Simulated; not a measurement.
# CsCoCl3: orbital moments and g values

Wanted: g, the zero-field splitting and the hyperfine couplings of CsCoCl3.

Program: an electronic-structure code. Level of theory: DFT, PBE+U, plane-wave PAW, PAW set soft_2, collinear spin, scalar-relativistic. Results are calculated unless marked as measured.

### Step 1. Starting point

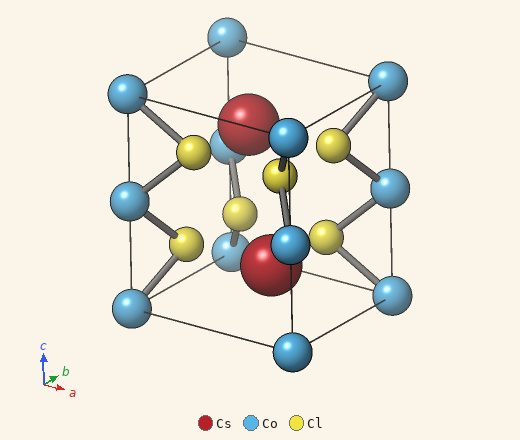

The cell as given, slightly off an axis (caesium red, cobalt blue, chlorine yellow). Bonds to atoms that aren't drawn are left out. Some periodic images of atoms are drawn too.

The structure is an entry of the Crystallography Open Database.

The 2 Co moments of the cell that is run start parallel. In a paramagnet exchange averages the ions' tensors into one line, which the cell's tensor stands for; it tells nothing where the spins pair up instead.

### Step 2. Spin density and spin-orbit coupling

One collinear run gives the spin density, also at the nuclei; a second pass then couples the two spin channels by spin-orbit coupling for several directions of the moment, which gives orbital moments and direction energies. U = 4 eV on Co is meant to offset the tendency of semilocal functionals to spread the spin.

input.yaml

```yaml
crystal:
  lattice:
    - [7.2019, 0.0, 0.0]
    - [-3.60095, 6.2370283555, 0.0]
    - [0.0, 0.0, 6.0315]
  atoms:
    - { symbol: Cs, position: [0.6666666667, 0.3333333333, 0.25] }
    - { symbol: Cs, position: [0.3333333333, 0.6666666667, 0.75] }
    - { symbol: Co, position: [0.0, 0.0, 0.5], spin: 3.0 }
    - { symbol: Co, position: [0.0, 0.0, 0.0], spin: 3.0 }
    - { symbol: Cl, position: [0.8455, 0.691, 0.75] }
    - { symbol: Cl, position: [0.691, 0.8455, 0.25] }
    - { symbol: Cl, position: [0.8455, 0.1545, 0.75] }
    - { symbol: Cl, position: [0.1545, 0.309, 0.25] }
    - { symbol: Cl, position: [0.309, 0.1545, 0.75] }
    - { symbol: Cl, position: [0.1545, 0.8455, 0.25] }
magnetization:
  spin_polarized: true
kpoints:
  mp_grid: { grid: [3, 3, 3] }
scf:
  lower_state_search: "off"
  occupations: { method: fermi_dirac, width: 0.01 }
hamiltonian:
  xc: pbe
  hubbard: [{ species: Co, l: d, u_eff: 4 }]
output:
  efg:
    contact_densities: true
    quadrupole_moments_barn: { Cs: -0.00343, Co: 0.42, Cl: -0.08112 }
  forces: true
  eigenstates:
    nscf_kmesh: { grid: [3, 3, 3] }
    top_band: c122
    magnetocrystalline_anisotropy:
      directions:
# [... lines on directions and stored grids left out ...]
```

On the command line:

```sh
$ dft run input.yaml --threads 2 --pin off --max-ram 5120MiB --backend cpu --events-out ev --progress --plain --runs-dir out
```

Numbers of over 12 decimals in the logs are rounded to 6 here.

What it wrote:

```text
[...]
Cs: output.efg is read without spin–orbit coupling, which moves field gradients at and beside such atoms by some per cent and up to a factor of two; PAW files take it under magnetization.noncollinear and magnetization.spin_orbit
Engine: dft, x86_64-unknown-linux-gnu
Pseudopotentials: kind: paw
Pseudopotential: Cs, paw, valence charge 9, recommended cutoff 420 eV (normal), Cs.paw
Pseudopotential: Co, paw, valence charge 17, recommended cutoff 420 eV (normal), Co.paw
Pseudopotential: Cl, paw, valence charge 7, recommended cutoff 420 eV (normal), Cl.paw
Functional definition: PBE
  parameter kappa = 0.804
  parameter beta = 0.066725
  exchange = pbe_x(kappa = kappa, mu = beta*pi^2/3)
  correlation = pbe_c(beta = beta)
Crystal: 10 atoms, lattice volume = 270.926 Å³
Basis set: ecut = 420 eV, 5289 PW (Γ), exchange–correlation on 100×100×90 points (8 copies of the dense FFT grid, shifted against one another)
Bands: 60, of which v1, the nominal top of the filled ones, is band 47 counted from 1 (46 counted from 0)
Symmetry: 24 space group operations
Space group: P63/mmc (ITA 194), of the structure as read, at distance tolerance 6.5e-5 Å
Magnetic group: BNS 194.263 (UNI 1493), of the structure as read, at distance tolerance 6.5e-5 Å
k-points: 6 of 27
Non-local potential: Cs, projectors of the file, l = 0: 3, l = 1: 2, l = 2: 2, l = 3: 2
Non-local potential: Co, projectors of the file, l = 0: 3, l = 1: 2, l = 2: 3, l = 3: 1
Non-local potential: Cl, projectors of the file, l = 0: 2, l = 1: 2, l = 2: 2
PAW form: soft (Blöchl's): semilocal exchange-correlation on the pseudo side does not see the compensation charge
PAW one-centre angular grid: Cs, 194 points (default); XC on 64 Gauss nodes
PAW one-centre angular grid: Co, 590 points (default); XC on 64 Gauss nodes
PAW one-centre angular grid: Cl, 110 points (default); XC on 64 Gauss nodes
Initial density: superposition of atomic densities (chi_scale 0.1, normalization cell, long waves kept (reshape's long-wave potential 0.01 eV rms))
Starting moments: Σ|m| = 6 μB on 2 of 10 sites
Initial wavefunctions: pseudopotential atomic-orbital guess
Functional: x = pbe(κ = 0.804, μ = 0.219515), c = pbe(β = 0.066725)
SCF iter   1: F=—  HF=-28091.985965 eV  |F-HF|=—  |Δ(HF+E_count)|=         —  Δρ=2.15e-1 (↑3.93e-2 ↓2.15e-1)  dr2=1.64e2  dr2_m=2.09e1  M=2.574 μB ∫|m|=2.614 μB  β_m=0.30  ethr=3.10e-3  ⟨swp⟩=7.8  Hψ=3056  notcnv=0  defer=1
preconditioner: auto → Kerker (q_TF=auto, 2.287 Å⁻¹)  [metal: Δε(μ)=0.021 eV  Ē_g=10.529 eV  σ=0.010 eV  W_gap=0.47  n_scr=58 (ndim 8)  ℏωp=19.4 eV  f_vac=0.010  D(μ)=12.99/eV (n_scr^D=130)]
spin=Collinear: Kerker preconditioning applied to the charge; magnetization (m = ρ↑ − ρ↓) channel mixes plain (no charge-response kernel on spin).
SCF iter   2: F=—  HF=-28081.399938 eV  |F-HF|=—  |Δ(HF+E_count)|=    1.06e1  Δρ=5.43e-2 (↑5.43e-2 ↓5.27e-2)  dr2=1.49e1  dr2_m=2.36e-1  M=6.000 μB ∫|m|=6.125 μB  β_m=0.30  ethr=3.10e-3  ⟨swp⟩=4.0  Hψ=1797  notcnv=0  defer=77
preconditioner: auto → Resta (q_TF=auto, 2.287 Å⁻¹)  ε∞=4.5  [insulator: Δε(μ)=0.038 eV  Ē_g=10.384 eV  σ=0.010 eV  W_gap=0.64  n_scr=58 (ndim 8)  ℏωp=19.4 eV  f_vac=0.009  D(μ)=14.83/eV (n_scr^D=138)  ε∞_Penn≈4.5]
spin=Collinear: Resta preconditioning applied to the charge; magnetization (m = ρ↑ − ρ↓) channel mixes plain (no charge-response kernel on spin).
SCF iter   3: F=—  HF=-28078.926825 eV  |F-HF|=—  |Δ(HF+E_count)|=    2.47e0  Δρ=2.26e-2 (↑2.26e-2 ↓2.26e-2)  dr2=2.87e0  dr2_m=1.32e-1  M=6.000 μB ∫|m|=6.079 μB  β_m=0.30  ethr=3.10e-3  ⟨swp⟩=2.8  Hψ=1507  notcnv=0  defer=81
Mixer restart at iter 3: flushing history
spin-set hold released at iteration 3 (the charge has settled, or the pull on large starting moments outlasts its swing): the magnetisation degrees of freedom join the quasi-Newton model from the next iteration; the mixer history was flushed
SCF iter   4: F=—  HF=-28078.939350 eV  |F-HF|=—  |Δ(HF+E_count)|=   1.25e-2  Δρ=2.19e-2 (↑9.20e-3 ↓2.19e-2)  dr2=1.04e0  dr2_m=3.08e-1  M=6.000 μB ∫|m|=6.059 μB  β_m=0.48  ethr=3.06e-3  ⟨swp⟩=2.1  Hψ=1096  notcnv=0  defer=80
SCF iter   5: F=—  HF=-28079.947372 eV  |F-HF|=—  |Δ(HF+E_count)|=    1.01e0  Δρ=1.89e-2 (↑5.24e-3 ↓1.89e-2)  dr2=6.75e-1  dr2_m=2.02e-1  M=6.000 μB ∫|m|=6.061 μB  β_m=0.52  ethr=1.11e-3  ⟨swp⟩=3.0  Hψ=1132  notcnv=0  defer=78
SCF iter   6: F=—  HF=-28080.964679 eV  |F-HF|=—  |Δ(HF+E_count)|=    1.02e0  Δρ=4.66e-3 (↑2.44e-3 ↓4.66e-3)  dr2=1.12e-1  dr2_m=9.98e-3  M=6.000 μB ∫|m|=6.059 μB  β_m=0.68  ethr=7.18e-4  ⟨swp⟩=3.1  Hψ=1304  notcnv=0  defer=78
SCF iter   7: F=—  HF=-28081.031478 eV  |F-HF|=—  |Δ(HF+E_count)|=   6.68e-2  Δρ=4.21e-3 (↑1.43e-3 ↓4.21e-3)  dr2=4.96e-2  dr2_m=8.60e-3  M=6.000 μB ∫|m|=6.063 μB  β_m=0.84  ethr=1.19e-4  ⟨swp⟩=3.2  Hψ=1520  notcnv=0  defer=78
SCF iter   8: F=—  HF=-28081.051163 eV  |F-HF|=—  |Δ(HF+E_count)|=   1.97e-2  Δρ=2.91e-3 (↑1.03e-3 ↓2.91e-3)  dr2=7.89e-3  dr2_m=5.93e-3  M=6.000 μB ∫|m|=6.060 μB  β_m=0.91  ethr=5.27e-5  ⟨swp⟩=3.3  Hψ=1349  notcnv=0  defer=78
SCF iter   9: F=—  HF=-28081.063630 eV  |F-HF|=—  |Δ(HF+E_count)|=   1.25e-2  Δρ=1.05e-3 (↑1.04e-4 ↓1.05e-3)  dr2=2.07e-3  dr2_m=6.29e-4  M=6.000 μB ∫|m|=6.060 μB  β_m=0.96  ethr=8.39e-6  ⟨swp⟩=2.8  Hψ=1515  notcnv=0  defer=78
SCF iter  10: F=—  HF=-28081.065478 eV  |F-HF|=—  |Δ(HF+E_count)|=   1.85e-3  Δρ=4.59e-4 (↑7.04e-5 ↓4.59e-4)  dr2=7.40e-4  dr2_m=1.06e-4  M=6.000 μB ∫|m|=6.060 μB  β_m=0.98  ethr=2.20e-6  ⟨swp⟩=2.2  Hψ=1287  notcnv=0  defer=78
SCF iter  11: F=—  HF=-28081.065782 eV  |F-HF|=—  |Δ(HF+E_count)|=   3.04e-4  Δρ=2.41e-4 (↑2.11e-5 ↓2.41e-4)  dr2=3.78e-5  dr2_m=3.58e-5  M=6.000 μB ∫|m|=6.059 μB  β_m=0.99  ethr=7.87e-7  ⟨swp⟩=2.0  Hψ=1134  notcnv=0  defer=78
SCF iter  12: F=—  HF=-28081.065798 eV  |F-HF|=—  |Δ(HF+E_count)|=   1.66e-5  Δρ=5.36e-5 (↑1.42e-5 ↓5.36e-5)  dr2=3.35e-6  dr2_m=1.74e-6  M=6.000 μB ∫|m|=6.059 μB  β_m=0.99  ethr=4.02e-8  ⟨swp⟩=2.0  Hψ=1182  notcnv=0  defer=78
SCF iter  13: F=—  HF=-28081.065818 eV  |F-HF|=—  |Δ(HF+E_count)|=   1.94e-5  Δρ=1.74e-5 (↑1.05e-5 ↓1.74e-5)  dr2=9.91e-7  dr2_m=8.33e-8  M=6.000 μB ∫|m|=6.059 μB  β_m=1.00  ethr=3.57e-9  ⟨swp⟩=2.0  Hψ=1206  notcnv=0  defer=78
SCF iter  14: F=-28081.065818 eV  HF=-28081.065818 eV  |F-HF|=7.42e-10  |Δ(HF+E_count)|=   3.42e-7  Δρ=1.45e-6 (↑1.07e-6 ↓1.45e-6)  dr2=1.57e-8  dr2_m=9.86e-10  M=6.000 μB ∫|m|=6.059 μB  ethr=1.06e-10  ⟨swp⟩=17.4  Hψ=6303  notcnv=0
SCF 1 converged in 14 iterations: F = -28081.065818 eV  dr2 = 1.57e-8
  greatest PAW one-centre occupation: 1.003 electrons in one spin orbital (limit 2), on the Co atom at site 2 (counted from 0), in its partial waves of l = 1
NSCF: frozen V_eff on 6 k-points
Magnetocrystalline anisotropy: 0 of 6 k-points coupled
Magnetocrystalline anisotropy: 6 of 6 k-points coupled
SCF converged after 14 iterations
Magnetization: 6.0000 μB (50.0000 up, 44.0000 down)
Absolute magnetization: 6.0547 μB (∫|ρ↑−ρ↓|, with the PAW one-centre terms)
Spin contamination: 0.0082 ħ² per cell (⟨S²⟩ above its minimum at these occupations)
Per-site moments (μB) at R_I (Å): [(0.00319351, 1.486711), (0.00319351, 1.486711), (2.627419, 1.009399), (2.627419, 1.009399), (0.075600, 1.009399), (0.075600, 1.009399), (0.075600, 1.009399), (0.075600, 1.009399), (0.075600, 1.009399), (0.075600, 1.009399)]
Free energy (F): -28081.065818 eV
Harris-Foulkes:  -28081.065818 eV  (|F-HF|=7.42e-10)
Internal energy: -28081.065818 eV  (E = F + TS)
E sigma→0 (E₀):  -28081.065818 eV
Fermi energy:    4.804985 eV
[...]
--- Forces (eV/Å), atoms counted from 1 ---
  atom   1  Cs     0.00000000    -0.00000000     0.00000000
  atom   2  Cs     0.00000000     0.00000000     0.00000000
  atom   3  Co     0.00000000     0.00000000     0.00000000
  atom   4  Co    -0.00000000     0.00000000     0.00000000
  atom   5  Cl    -0.00000000    -0.26602029     0.00000000
  atom   6  Cl    -0.23038033    -0.13301014     0.00000000
  atom   7  Cl    -0.23038033     0.13301014     0.00000000
  atom   8  Cl     0.00000000     0.26602029     0.00000000
  atom   9  Cl     0.23038033     0.13301014     0.00000000
  atom  10  Cl     0.23038033    -0.13301014     0.00000000
  max |Σ_I F_I| component: 1.67e-16 eV/Å
--- PAW observables at the nuclei: V_zz in 10²¹ V/m², potentials from the cell's mean, atoms counted from 1 ---
[...]
atom   3  Co V_zz =   +10.123260   η = 0.0000   by run symmetry: allowed   C_q = +102.8073 MHz
            electrostatic potential = -3379.165701 V   contact ρ = 114674.988484 e/Å³   contact ρ_s (e/Å³): all electrons -2.554028, valence +4.191167
  atom   4  Co V_zz =   +10.123260   η = 0.0000   by run symmetry: allowed   C_q = +102.8073 MHz
            electrostatic potential = -3379.165701 V   contact ρ = 114674.988484 e/Å³   contact ρ_s (e/Å³): all electrons -2.554028, valence +4.191167
[...]
atom   7  Cl V_zz =    -8.544174   η = 0.2346   by run symmetry: allowed   C_q = +16.7592 MHz
            electrostatic potential = -1775.251959 V   contact ρ = 24094.980988 e/Å³   contact ρ_s (e/Å³): all electrons +0.695033, valence +0.715524
  atom   8  Cl V_zz =    -8.544174   η = 0.2346   by run symmetry: allowed   C_q = +16.7592 MHz
            electrostatic potential = -1775.251959 V   contact ρ = 24094.980988 e/Å³   contact ρ_s (e/Å³): all electrons +0.695033, valence +0.715524
  atom   9  Cl V_zz =    -8.544174   η = 0.2346   by run symmetry: allowed   C_q = +16.7592 MHz
            electrostatic potential = -1775.251959 V   contact ρ = 24094.980988 e/Å³   contact ρ_s (e/Å³): all electrons +0.695033, valence +0.715524
  atom  10  Cl V_zz =    -8.544174   η = 0.2346   by run symmetry: allowed   C_q = +16.7592 MHz
            electrostatic potential = -1775.251959 V   contact ρ = 24094.980988 e/Å³   contact ρ_s (e/Å³): all electrons +0.695033, valence +0.715524
--- Band table (eV; the first three rows and the last of 12) ---
[...]
Occupation matrices written to <dir>
```

Wall time 2.3 min (2 threads of Intel Xeon Platinum 8259CL at 2.50GHz (Skylake/Cascade Lake), shared host); peak memory 1 GiB; 4.4 min of CPU time.

The cell carries 6.00 μB, S = 3/2 on each ion. Co (atom 4) has 6 Cl at 2.45 Å round it and 2.63 μB in its sphere.

The spin-orbit pass, by direction of the magnetisation (its table summed over the atoms):

```tsv
direction	energy (meV)	orbital moment (μB)	on atom 4 (μB)
[1 0 0]	0.0000	0.4036	0.2025
[0 1 0]	0.0000	0.4036	0.2025
[0 0 1]	-0.7363	0.3030	0.1548
[1 1 0]	0.0000	0.4036	0.2025
[1 0 1]	-0.3676	0.3533	0.1786
[0 1 1]	-0.3676	0.3533	0.1787
[1 1 1]	-0.2450	0.3700	0.1865
```

With g(n) = 2.0023 + L(n)/S, L and S summed over the cell's ions (S = 3), fitted to a symmetric tensor and averaged over the point group, the principal values are:

```tsv
g	axis x	axis y	axis z
2.1033	0.00	0.00	1.00
2.1369	0.00	1.00	0.00
2.1369	1.00	0.00	0.00
```

The direction energies per ion, fitted to a tensor and divided by S(S − 1/2), give D = -1.98 cm⁻¹ (-59.3 GHz).

Isotropic hyperfine couplings from the spin density at the nuclei:

```tsv
atom	nucleus	atoms with this value	A_iso (MHz)
3	⁵⁹Co	2	-133.3
5	³⁵Cl	6	15.0
1	¹³³Cs	2	4.0
```

The ion's own value rests on core polarisation and comes out too small in this program at this level.

### Step 3. The ladder

No level is known beforehand to be right for these quantities, so U and numerical settings are varied. Also left out: PBE, where the gap closes (under 0.06 eV), so that a single-ion reading fails.

Times are on 2 threads of Intel Xeon Platinum 8259CL at 2.50GHz (Skylake/Cascade Lake), shared host.

```tsv
run	mesh	time	moment (μB)	g₁	g₂	g₃	D (MHz)	A_iso ⁵⁹Co (MHz)	A_iso ³⁵Cl (MHz)
PBE+U Co 4 eV	3×3×3	2.3 min	3.00	2.1033	2.1369	2.1369	-59349	-133.3	15.0
PBE+U Co 2 eV	3×3×3	2.3 min	3.00	2.0970	2.1382	2.1382	-60031	-135.2	16.3
PBE+U Co 6 eV	3×3×3	2.3 min	3.00	2.1090	2.1371	2.1371	-56258	-130.7	13.7
PBE+U Co 4 eV, 50 % more empty bands	3×3×3	2.5 min	3.00	2.1032	2.1368	2.1368	-58248	-133.3	15.0
```

### Step 4. A run with a fault

One setting is now spoilt on purpose, to see whether the program objects and how far the results move.

Changes to input.yaml since step 2:

```diff
@@ -24,4 +24,3 @@
 hamiltonian:
-  xc: pbe
-  hubbard: [{ species: Co, l: d, u_eff: 4 }]
+  xc: hse06
 output:
```

What it wrote:

```text
Error: output.eigenstates.magnetocrystalline_anisotropy with hamiltonian.xc: <hybrid> — how exact exchange answers the magnetisation across the run's that the coupling raises is not made; drop magnetocrystalline_anisotropy, or use a semilocal functional
```

The job ended after 0.03 s (2 threads; peak memory 0.045 GiB).

The program refused the input. The fault: the pass isn't served under hybrids. The fix: run the pass with a semilocal functional, with U if needed.

### Step 5. What came out

| Item | Value |
| --- | --- |
| spin | S = 3/2 on Co (as for Co²⁺ high-spin d⁷), 6 Cl at 2.45 Å |
| g | ⊥ 2.1369, ∥ 2.1033 |
| D | -1.98 cm⁻¹ (-59.3 GHz) |
| A_iso on Co, atom 3 | -133.3 MHz (⁵⁹Co) |
| A_iso on Cl, atom 5 | 15.0 MHz (³⁵Cl) |
| A_iso on Cs, atom 1 | 4.0 MHz (¹³³Cs) |

**Reading.** As a paramagnet of local spins, CsCoCl3 has S = 3/2 on each ion and g = ⊥ 2.1369, ∥ 2.1033, with D = -1.98 cm⁻¹ (-59.3 GHz) (PBE+U Co 4 eV); the run puts the contact coupling on Co at -133 MHz. The shift is positive: in a shell more than half full the orbital moment adds to the spin. D < 0: the spin prefers the main axis. The mean g shift is +0.122 at U = 2 eV, +0.123 at U = 4 eV and +0.125 at U = 6 eV. The run with 50 % more empty bands moves g by 0.0001. Over the levels the principal g values move by up to 0.0119. Over the levels whose D holds up it spans -2 cm⁻¹ (-60 GHz) to -1.88 cm⁻¹ (-56.3 GHz). Orbital moments are counted in the atomic spheres alone, and such calculations usually give late ions like this one too small a g shift. The contact coupling of a d ion comes from core polarisation, which the runs underestimate, at times by more than half, by the functional and perhaps by the program's treatment of the core; the orbital part of the hyperfine coupling isn't included. Octahedral Co²⁺ has an unquenched orbital moment; its EPR is read with an effective spin 1/2, which this calculation doesn't give. Contact couplings are scalar-relativistic, without spin-orbit terms, which matters on the heavy nuclei. The parallel pattern is a device, not a claim about the crystal's order. In it the couplings also hold the fields sent by neighbouring ions, which cancel in part in other patterns, so they aren't those of a dilute ion. In a concentrated magnet the direction energies also hold anisotropic exchange.

[Logs are printed without paths, hosts, clocks, repeated set-up lines and the standing remarks that a program may print on its own settings, such as how far it seeks lower states.]

[Hosts, paths, dates, database ids (printed as entryN), source tags and the programs' standing remarks are cut or masked in the printed files.]

[A later check with an all-electron program, on Mn²⁺ in one crystal, gave about the same coupling, so for Mn the shortfall against experiment is probably not the program's treatment of the core; other ions were not checked so.]
